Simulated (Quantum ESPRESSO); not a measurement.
**KRbFe2Br: projected density-of-states run (part 1 of 2)**

KRbFe2Br (P4/mmm, 5 atoms in the cell), computed with Kohn-Sham DFT of a periodic cell, PBE, DFT+U, GBRV 1.5 PBEsol, spin-polarised (Quantum ESPRESSO 7.5).

The structure was made by swapping elements on the sites of another compound; it need not be a known phase.

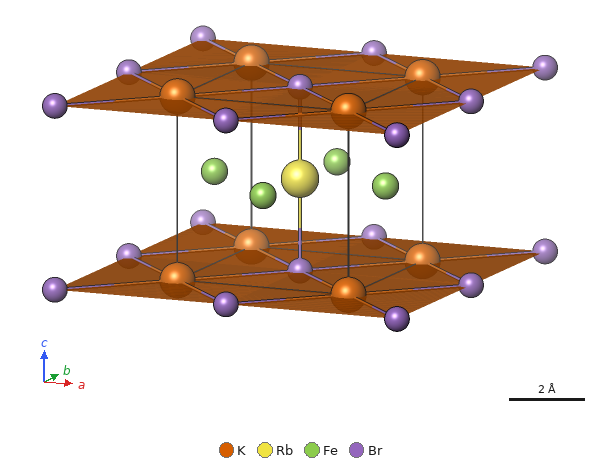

Fig. 1: The structure (polyhedral view of the cell of the calculation, seen slightly off an axis; polyhedra are completed across the faces of the cell). An atom can appear more than once, as a periodic image.

## The input
```
&CONTROL
  calculation = 'scf'
  prefix = 'pwscf'
  outdir = './tmp'
  pseudo_dir = './pseudo'
  tprnfor = .true.
  tstress = .true.
  disk_io = 'low'
/
&SYSTEM
  ibrav = 0
  nat = 5
  ntyp = 4
  ecutwfc = 45
  ecutrho = 360
  nbnd = 42
  input_dft = 'pbe'
  occupations = 'smearing'
  smearing = 'fd'
  degauss = 0.00734986
  nspin = 2
  starting_magnetization(1) = 0
  starting_magnetization(2) = 0
  starting_magnetization(3) = 0.1875
  starting_magnetization(4) = 0
/
&ELECTRONS
  conv_thr = 1d-07
  electron_maxstep = 120
  mixing_beta = 0.3
  startingwfc = 'atomic'
/
ATOMIC_SPECIES
K     39.0983 k_pbesol_v1.4.uspp.F.UPF
Rb    85.4678 rb_pbesol_v1.uspp.F.UPF
Fe    55.8450 fe_pbesol_v1.5.uspp.F.UPF
Br    79.9040 br_pbesol_v1.4.uspp.F.UPF
CELL_PARAMETERS bohr
   9.4120598117    0.0000000000    0.0000000000
   0.0000000000    9.4120598117    0.0000000000
   0.0000000000    0.0000000000    9.4690333725
ATOMIC_POSITIONS bohr
K      0.0000000000    0.0000000000    0.0000000000
Rb     4.7060299058    4.7060299058    4.7345166862
Fe     4.7060299058    0.0000000000    4.7345166862
Fe     0.0000000000    4.7060299058    4.7345166862
Br     4.7060299058    4.7060299058    0.0000000000
K_POINTS automatic
3 3 3 0 0 0
HUBBARD {ortho-atomic}
U Fe-3d 2.0
```

## File nscf.in
```
&CONTROL
  calculation = 'nscf'
  prefix = 'pwscf'
  outdir = './tmp'
  pseudo_dir = './pseudo'
  disk_io = 'low'
/
&SYSTEM
  ibrav = 0
  nat = 5
  ntyp = 4
  ecutwfc = 45
  ecutrho = 360
  nbnd = 42
  input_dft = 'pbe'
  occupations = 'tetrahedra_opt'
  nspin = 2
  starting_magnetization(1) = 0
  starting_magnetization(2) = 0
  starting_magnetization(3) = 0.1875
  starting_magnetization(4) = 0
/
&ELECTRONS
  conv_thr = 1d-08
  electron_maxstep = 120
  mixing_beta = 0.3
  startingwfc = 'atomic'
/
ATOMIC_SPECIES
K     39.0983 k_pbesol_v1.4.uspp.F.UPF
Rb    85.4678 rb_pbesol_v1.uspp.F.UPF
Fe    55.8450 fe_pbesol_v1.5.uspp.F.UPF
Br    79.9040 br_pbesol_v1.4.uspp.F.UPF
CELL_PARAMETERS bohr
   9.4120598117    0.0000000000    0.0000000000
   0.0000000000    9.4120598117    0.0000000000
   0.0000000000    0.0000000000    9.4690333725
ATOMIC_POSITIONS bohr
K      0.0000000000    0.0000000000    0.0000000000
Rb     4.7060299058    4.7060299058    4.7345166862
Fe     4.7060299058    0.0000000000    4.7345166862
Fe     0.0000000000    4.7060299058    4.7345166862
Br     4.7060299058    4.7060299058    0.0000000000
K_POINTS automatic
5 5 5 0 0 0
HUBBARD {ortho-atomic}
U Fe-3d 2.0
```

## File projwfc.in
```
&PROJWFC
  prefix = 'pwscf'
  outdir = './tmp'
  filpdos = 'p'
  Emin = -7
  Emax = 18
  DeltaE = 0.05
/
```

Run as:
```bash
OMP_NUM_THREADS=1 pw.x -in pw.in > pw.out
OMP_NUM_THREADS=1 pw.x -in nscf.in > nscf.out
OMP_NUM_THREADS=1 projwfc.x -in projwfc.in > projwfc.out
```

## The program's output
```
This program is part of the open-source Quantum ESPRESSO suite
     for quantum simulation of materials; please cite
         "P. Giannozzi et al., J. Phys.:Condens. Matter 21 395502 (2009);
         "P. Giannozzi et al., J. Phys.:Condens. Matter 29 465901 (2017);
         "P. Giannozzi et al., J. Chem. Phys. 152 154105 (2020);
          URL
     in publications or presentations arising from this work. More details at

     IMPORTANT: XC functional enforced from input :
     Exchange-correlation= PBE
                           (   1   4   3   4   0   0   0)
     Any further DFT definition will be discarded
     Please, verify this is what you really want

     Message from routine setup:
     using ibrav=0 with symmetry is DISCOURAGED, use correct ibrav instead

     G-vector sticks info
     --------------------
     sticks:   dense  smooth     PW     G-vecs:    dense   smooth      PW
     Sum        2537    1265    349                96825    34209    5001

     Using Slab Decomposition

     bravais-lattice index     =            0
     lattice parameter (alat)  =       9.4121  a.u.
     unit-cell volume          =     838.8320 (a.u.)^3
     number of atoms/cell      =            5
     number of atomic types    =            4
     number of electrons       =        57.00
     number of Kohn-Sham states=           42
     kinetic-energy cutoff     =      45.0000  Ry
     charge density cutoff     =     360.0000  Ry
     scf convergence threshold =      1.0E-07
     mixing beta               =       0.3000
     number of iterations used =            8  plain     mixing
     Exchange-correlation= PBE
                           (   1   4   3   4   0   0   0)
     Hubbard projectors: ortho-atomic
     Hubbard parameters of DFT+U (Dudarev formulation) in eV:
     U(Fe-3d) =  2.0000

     Internal variables: lda_plus_u =T, lda_plus_u_kind = 0

     Internal variables: orbital_resolved =F, hub_pot_fix =F, apply_U = F

     celldm(1)=   9.412060  celldm(2)=   0.000000  celldm(3)=   0.000000
     celldm(4)=   0.000000  celldm(5)=   0.000000  celldm(6)=   0.000000

     crystal axes: (cart. coord. in units of alat)
               a(1) = (   1.000000   0.000000   0.000000 )
               a(2) = (   0.000000   1.000000   0.000000 )
               a(3) = (   0.000000   0.000000   1.006053 )

     reciprocal axes: (cart. coord. in units 2 pi/alat)
               b(1) = (  1.000000  0.000000  0.000000 )
               b(2) = (  0.000000  1.000000  0.000000 )
               b(3) = (  0.000000  0.000000  0.993983 )

     PseudoPot. # 1 for K  read from file:
     k_pbesol_v1.4.uspp.F.UPF
     Pseudo is Ultrasoft + core correction, Zval =  9.0
     Generated by new atomic code, or converted to UPF format
     Using radial grid of  841 points,  6 beta functions with:
                l(1) =   0
                l(2) =   0
                l(3) =   1
                l(4) =   1
                l(5) =   2
                l(6) =   2
     Q(r) pseudized with  6 coefficients,  rinner =    1.500   1.500   1.500
                                                       1.500   1.500

     PseudoPot. # 2 for Rb read from file:
     rb_pbesol_v1.uspp.F.UPF
     Pseudo is Ultrasoft + core correction, Zval =  9.0
     Generated by new atomic code, or converted to UPF format
     Using radial grid of  881 points,  6 beta functions with:
                l(1) =   0
                l(2) =   0
                l(3) =   1
                l(4) =   1
                l(5) =   2
                l(6) =   2
     Q(r) pseudized with  8 coefficients,  rinner =    1.900   1.900   1.900
                                                       1.900   1.900

     PseudoPot. # 3 for Fe read from file:
     fe_pbesol_v1.5.uspp.F.UPF
     Pseudo is Ultrasoft + core correction, Zval = 16.0
     Generated by new atomic code, or converted to UPF format
     Using radial grid of  861 points,  6 beta functions with:
                l(1) =   0
                l(2) =   0
                l(3) =   1
                l(4) =   1
                l(5) =   2
                l(6) =   2
     Q(r) pseudized with  8 coefficients,  rinner =    1.000   1.000   1.000
                                                       1.000   1.000

     PseudoPot. # 4 for Br read from file:
     br_pbesol_v1.4.uspp.F.UPF
     Pseudo is Ultrasoft + core correction, Zval =  7.0
     Generated by new atomic code, or converted to UPF format
     Using radial grid of  879 points,  6 beta functions with:
                l(1) =   0
                l(2) =   0
                l(3) =   1
                l(4) =   1
                l(5) =   2
                l(6) =   2
     Q(r) pseudized with  8 coefficients,  rinner =    1.200   1.200   1.200
                                                       1.200   1.200

     atomic species   valence    mass     pseudopotential
     K                 9.00    39.09830     K ( 1.00)
     Rb                9.00    85.46780     Rb( 1.00)
     Fe               16.00    55.84500     Fe( 1.00)
     Br                7.00    79.90400     Br( 1.00)

     Starting magnetic structure
     atomic species   magnetization
     K               0.000
     Rb              0.000
     Fe              0.188
     Br              0.000

     16 Sym. Ops., with inversion, found

   Cartesian axes

     site n.     atom                  positions (alat units)
         1        K      tau(   1) = (   0.0000000   0.0000000   0.0000000  )
         2        Rb     tau(   2) = (   0.5000000   0.5000000   0.5030266  )
         3        Fe     tau(   3) = (   0.5000000   0.0000000   0.5030266  )
         4        Fe     tau(   4) = (   0.0000000   0.5000000   0.5030266  )
         5        Br     tau(   5) = (   0.5000000   0.5000000   0.0000000  )

     number of k points=     6  Fermi-Dirac smearing, width (Ry)=  0.0073
                       cart. coord. in units 2pi/alat
        k(    1) = (   0.0000000   0.0000000   0.0000000), wk =   0.0370370
        k(    2) = (   0.0000000   0.0000000   0.3313277), wk =   0.0740741
        k(    3) = (   0.0000000   0.3333333   0.0000000), wk =   0.1481481
        k(    4) = (   0.0000000   0.3333333   0.3313277), wk =   0.2962963
        k(    5) = (   0.3333333   0.3333333   0.0000000), wk =   0.1481481
        k(    6) = (   0.3333333   0.3333333   0.3313277), wk =   0.2962963

     Dense  grid:    96825 G-vectors     FFT dimensions: (  60,  60,  60)

     Smooth grid:    34209 G-vectors     FFT dimensions: (  45,  45,  45)

     Check: negative core charge=   -0.000006
     Generating pointlists ...
     new r_m :   0.2917 (alat units)  2.7453 (a.u.) for type    1
     new r_m :   0.2062 (alat units)  1.9412 (a.u.) for type    2
     new r_m :   0.2062 (alat units)  1.9412 (a.u.) for type    3
     new r_m :   0.2075 (alat units)  1.9530 (a.u.) for type    4

     Initial potential from superposition of free atoms

     starting charge      53.9905, renormalised to      57.0000

     negative rho (up, down):  3.523E-02 3.535E-02

     STARTING HUBBARD OCCUPATIONS:

     =================== HUBBARD OCCUPATIONS ===================
     ------------------------ ATOM    3 ------------------------
     Tr[ns(  3)] (up, down, total) =   5.00000  0.00000  5.00000
     Atomic magnetic moment for atom   3 =   5.00000
     SPIN  1
     eigenvalues:
       1.000  1.000  1.000  1.000  1.000
     eigenvectors (columns):
       1.000  0.000  0.000  0.000  0.000
       0.000  1.000  0.000  0.000  0.000
       0.000  0.000  1.000  0.000  0.000
       0.000  0.000  0.000  1.000  0.000
       0.000  0.000  0.000  0.000  1.000
     occupation matrix ns (before diag.):
       1.000  0.000  0.000  0.000  0.000
       0.000  1.000  0.000  0.000  0.000
       0.000  0.000  1.000  0.000  0.000
       0.000  0.000  0.000  1.000  0.000
       0.000  0.000  0.000  0.000  1.000
     SPIN  2
     eigenvalues:
       0.000  0.000  0.000  0.000  0.000
     eigenvectors (columns):
       1.000  0.000  0.000  0.000  0.000
       0.000  1.000  0.000  0.000  0.000
       0.000  0.000  1.000  0.000  0.000
       0.000  0.000  0.000  1.000  0.000
       0.000  0.000  0.000  0.000  1.000
     occupation matrix ns (before diag.):
       0.000  0.000  0.000  0.000  0.000
       0.000  0.000  0.000  0.000  0.000
       0.000  0.000  0.000  0.000  0.000
       0.000  0.000  0.000  0.000  0.000
       0.000  0.000  0.000  0.000  0.000
     ------------------------ ATOM    4 ------------------------
     Tr[ns(  4)] (up, down, total) =   5.00000  0.00000  5.00000
     Atomic magnetic moment for atom   4 =   5.00000
     SPIN  1
     eigenvalues:
       1.000  1.000  1.000  1.000  1.000
     eigenvectors (columns):
       1.000  0.000  0.000  0.000  0.000
       0.000  1.000  0.000  0.000  0.000
       0.000  0.000  1.000  0.000  0.000
       0.000  0.000  0.000  1.000  0.000
       0.000  0.000  0.000  0.000  1.000
     occupation matrix ns (before diag.):
       1.000  0.000  0.000  0.000  0.000
       0.000  1.000  0.000  0.000  0.000
       0.000  0.000  1.000  0.000  0.000
       0.000  0.000  0.000  1.000  0.000
       0.000  0.000  0.000  0.000  1.000
     SPIN  2
     eigenvalues:
       0.000  0.000  0.000  0.000  0.000
     eigenvectors (columns):
       1.000  0.000  0.000  0.000  0.000
       0.000  1.000  0.000  0.000  0.000
       0.000  0.000  1.000  0.000  0.000
       0.000  0.000  0.000  1.000  0.000
       0.000  0.000  0.000  0.000  1.000
     occupation matrix ns (before diag.):
       0.000  0.000  0.000  0.000  0.000
       0.000  0.000  0.000  0.000  0.000
       0.000  0.000  0.000  0.000  0.000
       0.000  0.000  0.000  0.000  0.000
       0.000  0.000  0.000  0.000  0.000

     Number of occupied Hubbard levels =   10.0000

     Atomic wfc used for Hubbard projectors are orthogonalized

     Starting wfcs are   48 atomic wfcs

     Self-consistent Calculation

     iteration #  1     ecut=    45.00 Ry     beta= 0.30
     Davidson diagonalization with overlap
     ethr =  1.00E-02,  avg # of iterations =  7.0

     =================== HUBBARD OCCUPATIONS ===================
     ------------------------ ATOM    3 ------------------------
     Tr[ns(  3)] (up, down, total) =   4.68311  0.64341  5.32653
     Atomic magnetic moment for atom   3 =   4.03970
     SPIN  1
     eigenvalues:
       0.915  0.928  0.945  0.945  0.950
     eigenvectors (columns):
      -0.000 -0.000  0.078 -0.000  0.997
      -0.000 -0.000 -0.000 -1.000 -0.000
      -0.000 -1.000  0.000  0.000 -0.000
       0.000  0.000  0.997 -0.000 -0.078
       1.000 -0.000 -0.000 -0.000  0.000
     occupation matrix ns (before diag.):
       0.950 -0.000 -0.000 -0.000  0.000
      -0.000  0.945 -0.000  0.000  0.000
      -0.000 -0.000  0.928  0.000  0.000
      -0.000  0.000  0.000  0.945 -0.000
       0.000  0.000  0.000 -0.000  0.915
     SPIN  2
     eigenvalues:
       0.056  0.105  0.137  0.151  0.195
     eigenvectors (columns):
      -0.995  0.104  0.000 -0.000  0.000
      -0.000 -0.000 -1.000  0.000  0.000
      -0.000 -0.000 -0.000 -1.000  0.000
       0.104  0.995 -0.000 -0.000 -0.000
       0.000  0.000  0.000  0.000  1.000
     occupation matrix ns (before diag.):
       0.057 -0.000  0.000  0.005  0.000
      -0.000  0.137 -0.000  0.000  0.000
       0.000 -0.000  0.151  0.000  0.000
       0.005  0.000  0.000  0.104 -0.000
       0.000  0.000  0.000 -0.000  0.195
     ------------------------ ATOM    4 ------------------------
     Tr[ns(  4)] (up, down, total) =   4.68311  0.64341  5.32653
     Atomic magnetic moment for atom   4 =   4.03970
     SPIN  1
     eigenvalues:
       0.915  0.928  0.945  0.945  0.950
     eigenvectors (columns):
      -0.000  0.000 -0.078 -0.000  0.997
      -0.000  1.000  0.000 -0.000 -0.000
      -0.000  0.000 -0.000  1.000 -0.000
       0.000 -0.000  0.997  0.000  0.078
       1.000  0.000 -0.000  0.000  0.000
     occupation matrix ns (before diag.):
       0.950 -0.000 -0.000  0.000  0.000
      -0.000  0.928 -0.000  0.000  0.000
      -0.000 -0.000  0.945  0.000  0.000
       0.000  0.000  0.000  0.945 -0.000
       0.000  0.000  0.000 -0.000  0.915
     SPIN  2
     eigenvalues:
       0.056  0.105  0.137  0.151  0.195
     eigenvectors (columns):
      -0.995 -0.104  0.000  0.000  0.000
      -0.000 -0.000 -0.000 -1.000  0.000
       0.000 -0.000 -1.000  0.000  0.000
      -0.104  0.995 -0.000 -0.000 -0.000
       0.000  0.000  0.000  0.000  1.000
     occupation matrix ns (before diag.):
       0.057 -0.000  0.000 -0.005  0.000
      -0.000  0.151 -0.000  0.000  0.000
       0.000 -0.000  0.137  0.000  0.000
      -0.005  0.000  0.000  0.104 -0.000
       0.000  0.000  0.000 -0.000  0.195

     Number of occupied Hubbard levels =   10.6531

     negative rho (up, down):  3.433E-02 3.421E-02

     total energy              =    -650.47567335 Ry
     estimated scf accuracy    <       2.75002499 Ry

     total magnetization       =     8.15 Bohr mag/cell
     absolute magnetization    =     8.47 Bohr mag/cell

     iteration #  2     ecut=    45.00 Ry     beta= 0.30
     Davidson diagonalization with overlap
     ethr =  4.82E-03,  avg # of iterations =  2.3

     negative rho (up, down):  3.385E-02 3.370E-02

     total energy              =    -650.65476742 Ry
     estimated scf accuracy    <       5.31956744 Ry

     total magnetization       =     3.33 Bohr mag/cell
     absolute magnetization    =     3.76 Bohr mag/cell

     iteration #  3     ecut=    45.00 Ry     beta= 0.30
     Davidson diagonalization with overlap
     ethr =  4.82E-03,  avg # of iterations =  1.2

     negative rho (up, down):  3.361E-02 3.318E-02

     total energy              =    -651.14839639 Ry
     estimated scf accuracy    <       0.18266463 Ry

     total magnetization       =     7.16 Bohr mag/cell
     absolute magnetization    =     7.37 Bohr mag/cell

     iteration #  4     ecut=    45.00 Ry     beta= 0.30
     Davidson diagonalization with overlap
     ethr =  3.20E-04,  avg # of iterations =  3.3

     negative rho (up, down):  3.375E-02 3.319E-02

     total energy              =    -651.19351786 Ry
     estimated scf accuracy    <       0.06675078 Ry

     total magnetization       =     6.40 Bohr mag/cell
     absolute magnetization    =     6.78 Bohr mag/cell

     iteration #  5     ecut=    45.00 Ry     beta= 0.30
     Davidson diagonalization with overlap
     ethr =  1.17E-04,  avg # of iterations =  6.5

     negative rho (up, down):  3.393E-02 3.326E-02

     total energy              =    -651.22927200 Ry
     estimated scf accuracy    <       0.04468290 Ry

     total magnetization       =     6.44 Bohr mag/cell
     absolute magnetization    =     6.82 Bohr mag/cell

     iteration #  6     ecut=    45.00 Ry     beta= 0.30
     Davidson diagonalization with overlap
     ethr =  7.84E-05,  avg # of iterations =  2.8

     negative rho (up, down):  3.407E-02 3.335E-02

     total energy              =    -651.24694646 Ry
     estimated scf accuracy    <       0.01519294 Ry

     total magnetization       =     6.49 Bohr mag/cell
     absolute magnetization    =     6.82 Bohr mag/cell

     iteration #  7     ecut=    45.00 Ry     beta= 0.30
     Davidson diagonalization with overlap
     ethr =  2.67E-05,  avg # of iterations =  6.2

     negative rho (up, down):  3.400E-02 3.333E-02
```

The Quantum ESPRESSO run behind this (5 atoms in its input) needed 4.2 min of wall time on one thread of Intel Xeon 6975P-C (Granite Rapids). The host was shared, so the time is rough.
